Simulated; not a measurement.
## Run report: Ti, geometry relaxation (part 1 of 2)

The run: geometry relaxation of Ti (P-1, 6 atoms in the cell). Method and program: DFT PBE, scalar-relativistic, plane waves, PAW, no spin polarisation.

The structure derives from an entry of the Crystallography Open Database. It belongs to a series of runs on one base structure; here: film's bulk on the substrate's plane, third vector and atoms relaxed. Figures and captions count atoms from 1; the log counts them from 0 in places.

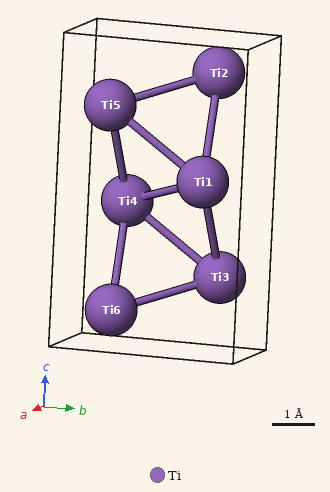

Fig. 1: The input geometry (ball-and-stick view of the reduced cell, seen slightly off an axis; atoms are numbered from 1 in the order of the input). Near neighbours in the crystal (not all of them lie inside the picture): Ti has 12 Ti at 2.76 to 2.99 Å.

## Results in brief

```json
{"quantity": "outcome", "value": "converged"}
{"quantity": "space group (tolerance 0.01 Å)", "value": "P-1 (2)"}
{"quantity": "electrons treated", "value": "72"}
{"quantity": "free energy", "value": "−14997.9256 eV"}
{"quantity": "Fermi energy", "value": "13.673 eV"}
{"quantity": "gap on the k-point mesh", "value": "none (metallic)"}
{"quantity": "pressure", "value": "2.36 GPa"}
{"quantity": "final volume", "value": "102.20 Å³"}
{"quantity": "largest force (length of the vector) at the end", "value": "0.001 eV/Å"}
{"quantity": "final cell", "value": "a = 5.470 Å, b = 8.648 Å, c = 2.982 Å, α = 59.60°, β = 122.69°, γ = 108.43°"}
{"quantity": "hardware", "value": "4 threads of Intel Xeon @ 2.70GHz, 189 GiB of memory available, shared host"}
{"quantity": "wall time", "value": "2.9 min (CPU time 11 min)"}
{"quantity": "peak memory", "value": "1.1 GiB"}
```

## Input file
```yaml
crystal:
  lattice:
    - [5.469762386, 0.0, 0.0]
    - [-2.734881193, 8.204643579, 0.0]
    - [-1.611147137, 1.0523496134, 2.287364017]
  atoms:
    - { symbol: Ti, position: [0.25, 0.4444444444, 0.5833333333] }
    - { symbol: Ti, position: [0.25, 0.1111111111, 0.5833333333] }
    - { symbol: Ti, position: [0.25, 0.7777777778, 0.5833333333] }
    - { symbol: Ti, position: [0.75, 0.5555555556, 0.4166666667] }
    - { symbol: Ti, position: [0.75, 0.2222222222, 0.4166666667] }
    - { symbol: Ti, position: [0.75, 0.8888888889, 0.4166666667] }
basis:
  ecutwfc: 420
kpoints:
  mp_grid: { grid: [7, 5, 15] }
hamiltonian:
  xc: pbe
scf:
  occupations: { method: gaussian, width: 0.1 }
output:
  forces: true
  stress: true
  eigenvalues: true
relax:
  adjacent_minimum: "off"
  f_tol: 0.01
  max_steps: 50
  cell: { fix: [a, b, gamma], stress_tol: 0.1 }
```

Launched with:
```bash
dft run input.yaml --threads 4 --pin off --max-ram 10240MiB --backend cpu --events-out ev --progress --plain --runs-dir out
```

## What the program printed
```
Engine: dft, x86_64-unknown-linux-gnu
Pseudopotentials: kind: paw
Pseudopotential: Ti, paw, valence charge 12, recommended cutoff 420 eV (normal), Ti.paw
Functional definition: PBE
  parameter kappa = 0.804
  parameter beta = 0.06672455060314922
  exchange = pbe_x(kappa = kappa, mu = beta*pi^2/3)
  correlation = pbe_c(beta = beta)
Crystal: 6 atoms, lattice volume = 102.651 Å³
Basis set: ecut = 420 eV, 1995 PW (Γ), exchange–correlation on 80×120×40 points (8 copies of the dense FFT grid, shifted against one another)
Bands: 44, of which v1, the nominal top of the filled ones, is band 36 counted from 1 (35 counted from 0)
Symmetry: 6 space group operations
Space group: P-1 (ITA 2), of the structure as read, at distance tolerance 4.7e-5 Å
k-points: 263 of 525
Non-local potential: Ti, projectors of the file, l = 0: 3, l = 1: 2, l = 2: 3, l = 3: 1
PAW form: soft (Blöchl's): semilocal exchange-correlation on the pseudo side does not see the compensation charge
PAW one-centre angular grid: Ti, 590 points (default); XC on 64 Gauss nodes
Initial density: superposition of atomic densities (neutral atoms: chi_scale 0, normalization atom), corrected by the library's trained network
Initial wavefunctions: pseudopotential atomic-orbital guess
Functional: x = pbe(κ = 0.804, μ = 0.2195149727645171), c = pbe(β = 0.06672455060314922)
SCF iter   1: F=—  HF=-14997.911438 eV  |F-HF|=—  |Δ(HF+E_count)|=         —  Δρ=4.68e-3  dr2=9.28e-3  ethr=1.77e-3  ⟨swp⟩=6.3  Hψ=45905  notcnv=0
preconditioner: auto → Kerker (q_TF=auto, 2.572 Å⁻¹)  [metal: Δε(μ)=0.002 eV  Ē_g=2.438 eV  σ=0.100 eV  W_gap=0.01  n_scr=32 (ndim 8)  ℏωp=18.0 eV  f_vac=0.000  D(μ)=6.26/eV (n_scr^D=64)]
SCF iter   2: F=—  HF=-14997.910651 eV  |F-HF|=—  |Δ(HF+E_count)|=   7.87e-4  Δρ=2.60e-3  dr2=3.57e-3  ethr=1.29e-5  ⟨swp⟩=2.0  Hψ=15161  notcnv=0  defer=1
SCF iter   3: F=—  HF=-14997.910972 eV  |F-HF|=—  |Δ(HF+E_count)|=   3.21e-4  Δρ=5.18e-4  dr2=1.48e-4  ethr=4.96e-6  ⟨swp⟩=3.0  Hψ=22647  notcnv=0  defer=1
SCF iter   4: F=—  HF=-14997.910964 eV  |F-HF|=—  |Δ(HF+E_count)|=   8.26e-6  Δρ=1.69e-4  dr2=2.13e-5  ethr=2.06e-7  ⟨swp⟩=2.0  Hψ=19198  notcnv=0  defer=1
SCF iter   5: F=—  HF=-14997.910946 eV  |F-HF|=—  |Δ(HF+E_count)|=   1.76e-5  Δρ=5.73e-5  dr2=2.79e-6  ethr=2.95e-8  ⟨swp⟩=1.9  Hψ=14144  notcnv=0  defer=6
SCF iter   6: F=—  HF=-14997.910947 eV  |F-HF|=—  |Δ(HF+E_count)|=   8.21e-8  Δρ=1.10e-5  dr2=1.38e-7  ethr=3.88e-9  ⟨swp⟩=1.3  Hψ=11658  notcnv=0  defer=6
SCF iter   7: F=-14997.910947 eV  HF=-14997.910947 eV  |F-HF|=1.22e-9  |Δ(HF+E_count)|=   2.13e-8  Δρ=1.55e-6  dr2=2.17e-9  ethr=1.39e-10  ⟨swp⟩=7.0  Hψ=38003  notcnv=0
the search or the solves at the SCF's close seem to have found levels that the self-consistency loop had missed (the run counts 1). By its estimate they hold under 1e-12 electrons; where the run keeps them, the occupations were computed again with them
SCF 1 converged in 7 iterations: F = -14997.910947 eV  dr2 = 2.17e-9
  greatest PAW one-centre occupation: 0.999 electrons in one spin orbital (limit 2), on the Ti atom at site 5 (counted from 0), in its partial waves of l = 0
relax step   1: F+E_penalty+E_count = -14997.91094653 eV  Δ(F+E_penalty+E_count) = +0.000e0 eV  max|allowed force component| = 1.005e-1 eV/Å  Δτ_max = 0.0000 Å  P = +1.876 GPa  Ω = 102.651 Å³  fix = [a, b, gamma]  reactions: a +2.235, b +4.659 GPa; gamma -3.870 GPa/rad  (7 SCF iters, dr2 threshold 1.00e-7 eV, accepted)
Crystal: 6 atoms, lattice volume = 101.376 Å³
Basis set: ecut = 420 eV, 1979 PW (Γ), exchange–correlation on 80×120×40 points (8 copies of the dense FFT grid, shifted against one another)
Initial density: handed on by an earlier stage of this run
Initial wavefunctions: those handed on with the density
iter 1 solved again at ethr=7.03e-6 eV; its pass at ethr=3.10e-3 eV (dr2=5.06e-3 eV) is discarded
SCF iter   1: F=—  HF=-14997.919978 eV  |F-HF|=—  |Δ(HF+E_count)|=         —  Δρ=2.93e-3  dr2=5.32e-3  ethr=7.03e-6  ⟨swp⟩=2.4  Hψ=63386  notcnv=0
preconditioner: auto → Kerker (q_TF=auto, 2.577 Å⁻¹)  [metal: Δε(μ)=0.001 eV  Ē_g=2.458 eV  σ=0.100 eV  W_gap=0.00  n_scr=28 (ndim 8)  ℏωp=18.1 eV  f_vac=0.000  D(μ)=6.51/eV (n_scr^D=68)]
SCF iter   2: F=—  HF=-14997.918832 eV  |F-HF|=—  |Δ(HF+E_count)|=   1.15e-3  Δρ=1.54e-3  dr2=1.60e-3  ethr=7.03e-6  ⟨swp⟩=2.0  Hψ=19456  notcnv=0
SCF iter   3: F=—  HF=-14997.918554 eV  |F-HF|=—  |Δ(HF+E_count)|=   2.78e-4  Δρ=2.65e-4  dr2=6.83e-5  ethr=2.23e-6  ⟨swp⟩=2.0  Hψ=18898  notcnv=0
SCF iter   4: F=—  HF=-14997.918561 eV  |F-HF|=—  |Δ(HF+E_count)|=   7.30e-6  Δρ=5.72e-5  dr2=1.74e-6  ethr=9.49e-8  ⟨swp⟩=2.9  Hψ=20447  notcnv=0
iter 5 did not close the SCF: its close was put off for the readings that it lacked (scf_convergence_deferred on its scf_iter line)
SCF iter   5: F=-14997.918562 eV  HF=-14997.918562 eV  |F-HF|=4.87e-8  |Δ(HF+E_count)|=   2.92e-7  Δρ=1.07e-5  dr2=8.31e-8  ethr=2.42e-9  ⟨swp⟩=2.3  Hψ=16647  notcnv=0
SCF iter   6: F=-14997.918562 eV  HF=-14997.918562 eV  |F-HF|=1.15e-10  |Δ(HF+E_count)|=   1.41e-8  Δρ=2.63e-6  dr2=4.78e-9  ethr=1.15e-10  ⟨swp⟩=2.7  Hψ=36170  notcnv=0
the search or the solves at the SCF's close seem to have found levels that the self-consistency loop had missed (the run counts 1). By its estimate they hold under 1e-12 electrons; where the run keeps them, the occupations were computed again with them
SCF 2 converged in 6 iterations: F = -14997.918562 eV  dr2 = 4.78e-9
relax step   2: F+E_penalty+E_count = -14997.91856155 eV  Δ(F+E_penalty+E_count) = -7.615e-3 eV  max|allowed force component| = 2.709e-2 eV/Å  Δτ_max = 0.0350 Å  P = +3.302 GPa  Ω = 101.376 Å³  energy of the carried Pulay correction = +1.226e-4 eV  fix = [a, b, gamma]  reactions: a +3.633, b +4.721 GPa; gamma -3.801 GPa/rad  (6 SCF iters, dr2 threshold 6.00e-7 eV, accepted)
Crystal: 6 atoms, lattice volume = 101.854 Å³
Basis set: ecut = 420 eV, 1985 PW (Γ), exchange–correlation on 80×120×40 points (8 copies of the dense FFT grid, shifted against one another)
iter 1 solved again at ethr=2.27e-6 eV; its pass at ethr=3.10e-3 eV (dr2=1.63e-3 eV) is discarded
SCF iter   1: F=—  HF=-14997.924758 eV  |F-HF|=—  |Δ(HF+E_count)|=         —  Δρ=7.93e-4  dr2=1.62e-3  ethr=2.27e-6  ⟨swp⟩=2.3  Hψ=59876  notcnv=0
preconditioner: auto → Kerker (q_TF=auto, 2.575 Å⁻¹)  [metal: Δε(μ)=0.003 eV  Ē_g=2.445 eV  σ=0.100 eV  W_gap=0.02  n_scr=32 (ndim 8)  ℏωp=18.0 eV  f_vac=0.000  D(μ)=6.53/eV (n_scr^D=68)]
SCF iter   2: F=—  HF=-14997.924542 eV  |F-HF|=—  |Δ(HF+E_count)|=   2.16e-4  Δρ=4.80e-4  dr2=6.65e-4  ethr=2.25e-6  ⟨swp⟩=1.0  Hψ=11583  notcnv=0
SCF iter   3: F=—  HF=-14997.924391 eV  |F-HF|=—  |Δ(HF+E_count)|=   1.51e-4  Δρ=6.01e-5  dr2=3.50e-6  ethr=9.24e-7  ⟨swp⟩=2.0  Hψ=14762  notcnv=0
SCF iter   4: F=—  HF=-14997.924400 eV  |F-HF|=—  |Δ(HF+E_count)|=   8.84e-6  Δρ=2.52e-5  dr2=6.25e-7  ethr=4.86e-9  ⟨swp⟩=2.4  Hψ=18807  notcnv=0
iter 5 did not close the SCF: its close was put off for the readings that it lacked (scf_convergence_deferred on its scf_iter line)
SCF iter   5: F=-14997.924400 eV  HF=-14997.924400 eV  |F-HF|=1.18e-8  |Δ(HF+E_count)|=   1.07e-7  Δρ=5.27e-6  dr2=2.86e-8  ethr=8.69e-10  ⟨swp⟩=2.0  Hψ=14045  notcnv=0
SCF iter   6: F=-14997.924400 eV  HF=-14997.924400 eV  |F-HF|=3.87e-10  |Δ(HF+E_count)|=   6.25e-9  Δρ=1.25e-6  dr2=8.71e-10  ethr=3.98e-11  ⟨swp⟩=1.6  Hψ=32328  notcnv=0
SCF 3 converged in 6 iterations: F = -14997.924400 eV  dr2 = 8.71e-10
relax step   3: F+E_penalty+E_count = -14997.92439985 eV  Δ(F+E_penalty+E_count) = -5.838e-3 eV  max|allowed force component| = 1.753e-2 eV/Å  Δτ_max = 0.0040 Å  P = +2.753 GPa  Ω = 101.854 Å³  energy of the carried Pulay correction = +7.640e-5 eV  fix = [a, b, gamma]  reactions: a +3.179, b +4.455 GPa; gamma -3.747 GPa/rad  (6 SCF iters, dr2 threshold 6.00e-7 eV, accepted)
Crystal: 6 atoms, lattice volume = 102.265 Å³
Basis set: ecut = 420 eV, 1993 PW (Γ), exchange–correlation on 80×120×40 points (8 copies of the dense FFT grid, shifted against one another)
iter 1 solved again at ethr=1.53e-6 eV; its pass at ethr=3.10e-3 eV (dr2=1.10e-3 eV) is discarded
SCF iter   1: F=—  HF=-14997.925866 eV  |F-HF|=—  |Δ(HF+E_count)|=         —  Δρ=6.77e-4  dr2=1.14e-3  ethr=1.53e-6  ⟨swp⟩=2.4  Hψ=56826  notcnv=0
preconditioner: auto → Kerker (q_TF=auto, 2.573 Å⁻¹)  [metal: Δε(μ)=0.002 eV  Ē_g=2.437 eV  σ=0.100 eV  W_gap=0.01  n_scr=32 (ndim 8)  ℏωp=18.0 eV  f_vac=0.000  D(μ)=6.68/eV (n_scr^D=68)]
SCF iter   2: F=—  HF=-14997.925708 eV  |F-HF|=—  |Δ(HF+E_count)|=   1.58e-4  Δρ=4.01e-4  dr2=4.47e-4  ethr=1.53e-6  ⟨swp⟩=1.0  Hψ=11578  notcnv=0
SCF iter   3: F=—  HF=-14997.925616 eV  |F-HF|=—  |Δ(HF+E_count)|=   9.22e-5  Δρ=4.59e-5  dr2=2.80e-6  ethr=6.21e-7  ⟨swp⟩=2.0  Hψ=14756  notcnv=0
iter 4 did not close the SCF: its close was put off for the readings that it lacked (scf_convergence_deferred on its scf_iter line)
SCF iter   4: F=-14997.925615 eV  HF=-14997.925615 eV  |F-HF|=1.27e-7  |Δ(HF+E_count)|=   1.03e-6  Δρ=1.87e-5  dr2=3.52e-7  ethr=3.88e-9  ⟨swp⟩=2.6  Hψ=19562  notcnv=0
iter 5 did not close the SCF: its close was put off for the readings that it lacked (scf_convergence_deferred on its scf_iter line)
SCF iter   5: F=-14997.925615 eV  HF=-14997.925615 eV  |F-HF|=1.25e-8  |Δ(HF+E_count)|=   5.38e-8  Δρ=5.24e-6  dr2=2.82e-8  ethr=4.89e-10  ⟨swp⟩=2.0  Hψ=14754  notcnv=0
SCF iter   6: F=-14997.925615 eV  HF=-14997.925615 eV  |F-HF|=4.31e-10  |Δ(HF+E_count)|=   6.91e-9  Δρ=1.24e-6  dr2=1.15e-9  ethr=3.92e-11  ⟨swp⟩=1.9  Hψ=33426  notcnv=0
SCF 4 converged in 6 iterations: F = -14997.925615 eV  dr2 = 1.15e-9
relax step   4: F+E_penalty+E_count = -14997.92561517 eV  Δ(F+E_penalty+E_count) = -1.215e-3 eV  max|allowed force component| = 3.303e-3 eV/Å  Δτ_max = 0.0033 Å  P = +2.281 GPa  Ω = 102.265 Å³  energy of the carried Pulay correction = +3.694e-5 eV  fix = [a, b, gamma]  reactions: a +2.791, b +4.178 GPa; gamma -3.680 GPa/rad  (6 SCF iters, dr2 threshold 6.00e-7 eV, accepted)
Crystal: 6 atoms, lattice volume = 102.199 Å³
iter 1 solved again at ethr=5.18e-8 eV; its pass at ethr=3.10e-3 eV (dr2=3.73e-5 eV) is discarded
SCF iter   1: F=—  HF=-14997.925671 eV  |F-HF|=—  |Δ(HF+E_count)|=         —  Δρ=1.62e-4  dr2=3.92e-5  ethr=5.18e-8  ⟨swp⟩=2.9  Hψ=56317  notcnv=0
preconditioner: auto → Kerker (q_TF=auto, 2.574 Å⁻¹)  [metal: Δε(μ)=0.001 eV  Ē_g=2.439 eV  σ=0.100 eV  W_gap=0.01  n_scr=32 (ndim 8)  ℏωp=18.0 eV  f_vac=0.000  D(μ)=6.69/eV (n_scr^D=68)]
SCF iter   2: F=—  HF=-14997.925678 eV  |F-HF|=—  |Δ(HF+E_count)|=   6.64e-6  Δρ=8.94e-5  dr2=1.47e-5  ethr=5.18e-8  ⟨swp⟩=1.0  Hψ=11573  notcnv=0
SCF iter   3: F=—  HF=-14997.925674 eV  |F-HF|=—  |Δ(HF+E_count)|=   3.45e-6  Δρ=1.38e-5  dr2=3.79e-7  ethr=2.04e-8  ⟨swp⟩=2.0  Hψ=14695  notcnv=0
iter 4 did not close the SCF: its close was put off for the readings that it lacked (scf_convergence_deferred on its scf_iter line)
SCF iter   4: F=-14997.925674 eV  HF=-14997.925674 eV  |F-HF|=4.40e-9  |Δ(HF+E_count)|=   1.24e-7  Δρ=4.95e-6  dr2=1.91e-8  ethr=5.26e-10  ⟨swp⟩=2.0  Hψ=14835  notcnv=0
iter 5 did not close the SCF: its close was put off for the readings that it lacked (scf_convergence_deferred on its scf_iter line)
SCF iter   5: F=-14997.925674 eV  HF=-14997.925674 eV  |F-HF|=8.97e-10  |Δ(HF+E_count)|=   2.48e-9  Δρ=1.24e-6  dr2=1.47e-9  ethr=2.66e-11  ⟨swp⟩=2.2  Hψ=15962  notcnv=0
SCF iter   6: F=-14997.925674 eV  HF=-14997.925674 eV  |F-HF|=3.09e-11  |Δ(HF+E_count)|=  4.00e-10  Δρ=3.22e-7  dr2=7.91e-11  ethr=2.04e-12  ⟨swp⟩=1.1  Hψ=32029  notcnv=0
SCF 5 converged in 6 iterations: F = -14997.925674 eV  dr2 = 7.91e-11
relax step   5: F+E_penalty+E_count = -14997.92567417 eV  Δ(F+E_penalty+E_count) = -5.900e-5 eV  max|allowed force component| = 1.380e-3 eV/Å  Δτ_max = 0.0016 Å  P = +2.360 GPa  Ω = 102.199 Å³  energy of the carried Pulay correction = +4.333e-5 eV  fix = [a, b, gamma]  reactions: a +2.871, b +4.206 GPa; gamma -3.691 GPa/rad  (6 SCF iters, dr2 threshold 4.69e-8 eV, accepted)
Initial wavefunctions: pseudopotential atomic-orbital guess (no wavefunctions were taken with the density)
iter 1 solved again at ethr=6.30e-7 eV; its pass at ethr=3.10e-3 eV (dr2=4.54e-4 eV) is discarded
SCF iter   1: F=—  HF=-14997.925617 eV  |F-HF|=—  |Δ(HF+E_count)|=         —  Δρ=5.33e-6  dr2=3.86e-9  ethr=6.30e-7  ⟨swp⟩=3.0  Hψ=69837  notcnv=0
eigensolver tolerance schedule: the retry pair's looser diagonalisation over-reported the residual by 117611.68 of it (diagonalisation noise at an unbounded share of the residual, at the tolerance the schedule requests for it); recorded, not acted on — ethr = c·dr2/N_el stays at c = 1.0e-1
SCF iter   2: F=—  HF=-14997.925631 eV  |F-HF|=—  |Δ(HF+E_count)|=   1.34e-5  Δρ=2.79e-6  dr2=1.05e-9  ethr=5.36e-12  ⟨swp⟩=3.1  Hψ=25074  notcnv=0
iter 3 did not close the SCF: its close was put off for the readings that it lacked (scf_convergence_deferred on its scf_iter line)
SCF iter   3: F=-14997.925631 eV  HF=-14997.925631 eV  |F-HF|=1.46e-11  |Δ(HF+E_count)|=   1.63e-9  Δρ=3.62e-7  dr2=3.65e-11  ethr=1.46e-12  ⟨swp⟩=2.1  Hψ=19617  notcnv=0
iter 4 did not close the SCF: its close was put off for the readings that it lacked (scf_convergence_deferred on its scf_iter line)
SCF iter   4: F=-14997.925631 eV  HF=-14997.925631 eV  |F-HF|=3.64e-12  |Δ(HF+E_count)|=  2.36e-11  Δρ=8.72e-8  dr2=4.67e-12  ethr=1.00e-12  ⟨swp⟩=1.0  Hψ=11572  notcnv=0
iter 5 did not close the SCF: its close was put off for the readings that it lacked (scf_convergence_deferred on its scf_iter line)
SCF iter   5: F=-14997.925631 eV  HF=-14997.925631 eV  |F-HF|=1.82e-12  |Δ(HF+E_count)|=  1.82e-12  Δρ=3.08e-8  dr2=7.30e-13  ethr=1.00e-12  ⟨swp⟩=1.0  Hψ=11572  notcnv=0
iter 6 did not close the SCF: its close was put off for the readings that it lacked (scf_convergence_deferred on its scf_iter line)
SCF iter   6: F=-14997.925631 eV  HF=-14997.925631 eV  |F-HF|=3.64e-12  |Δ(HF+E_count)|=  1.82e-12  Δρ=4.27e-9  dr2=1.35e-14  ethr=1.00e-12  ⟨swp⟩=1.0  Hψ=11572  notcnv=0
SCF iter   7: F=-14997.925631 eV  HF=-14997.925631 eV  |F-HF|=3.64e-12  |Δ(HF+E_count)|=  3.64e-12  Δρ=1.68e-9  dr2=2.36e-15  ethr=1.00e-12  ⟨swp⟩=1.1  Hψ=24418  notcnv=0
SCF 6 converged in 7 iterations: F = -14997.925631 eV  dr2 = 2.36e-15
relax step   6: F+E_penalty+E_count = -14997.92563083 eV  Δ(F+E_penalty+E_count) = +4.334e-5 eV  max|allowed force component| = 1.380e-3 eV/Å  Δτ_max = 0.0000 Å  P = +2.361 GPa  Ω = 102.199 Å³  fix = [a, b, gamma]  reactions: a +2.872, b +4.206 GPa; gamma -3.691 GPa/rad  stress off target by 1.64e-2 GPa on what of the cell is left free  SCF on the basis re-selected at this cell (its energy is not comparable with the rows above)  (7 SCF iters)
```
